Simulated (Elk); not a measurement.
NbIn2Se2 (slab)

The calculation's input:

```
tasks
  0
  33
  43
  53

xctype
  20

rgkmax
  8.0

gmaxvr
  14.0

lmaxapw
  9

lmaxo
  8

nrmtscf
  1.5

nempty
  8

epspot
  1e-06

epsengy
  1e-05

maxscl
  120

stype
  3

swidth
  0.001837466

tforce
  .true.

plot3d
  0 0 0
  1 0 0
  0 1 0
  0 0 1
  13 13 87

tshift
  .false.

sppath
  './'

avec
  6.53810777414 0.00000000000 0.00000000000
  -3.26905388697 5.66216742514 0.00000000000
  0.00000000000 0.00000000000 45.93464996068

atoms
  3
  'In.in'
  2
  0.6666666700 0.3333333400 0.3085458569   0.000 0.000 0.000
  0.6666666700 0.3333333400 0.6914541431   0.000 0.000 0.000
  'Se.in'
  2
  0.6666666700 0.3333333400 0.4314485039   0.000 0.000 0.000
  0.6666666700 0.3333333400 0.5685514961   0.000 0.000 0.000
  'Nb.in'
  1
  0.0000000000 0.0000000000 0.5000000000   0.000 0.000 0.000

ngridk
  6 6 1
```

Command:

```sh
OMP_NUM_THREADS=8 elk
```

Not relaxed (largest force 0.3 eV/Å).

These are results of Kohn-Sham DFT of a periodic cell, PBE, APW+lo in Elk 11.2.3 (patched build), not measurements.

Predict the electron density and electron localisation function between the atoms.

Answer. Nb–Se (2.60 Å): ρ is about 0.45 e/Å³ halfway; the ELF peaks at about 0.75 in the valence shell of Se, 1.0 Å from its nucleus, and is about 0.45 at the midpoint.
In–Se (2.99 Å): ρ at the midpoint is about 0.22 e/Å³; the ELF peaks at about 0.80 in the valence shell of Se, 1.1 Å from its nucleus, and drops to about 0.15 between the two atoms.

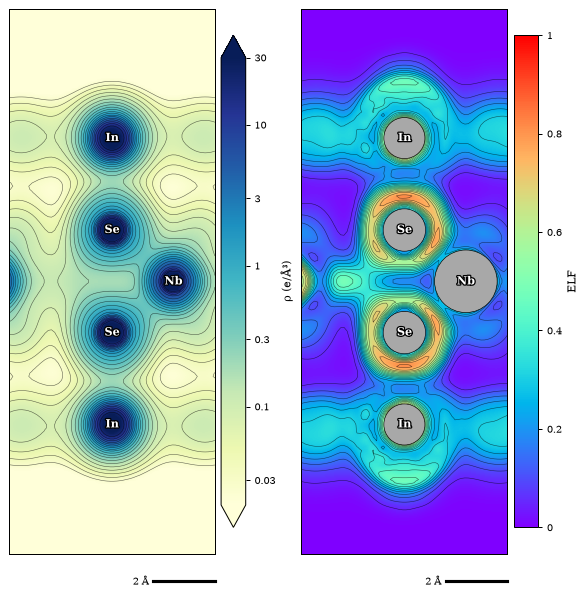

Computed electron density and electron localisation function on the (110) plane of the calculation cell, a cut from vacuum to vacuum, in this order. Grey discs cover the atomic cores in the ELF map. 

Timing: the PBE single point behind this (5 atoms in its input) took 2.2 min on 8 threads of Arm Neoverse V1. The host was shared with other jobs.
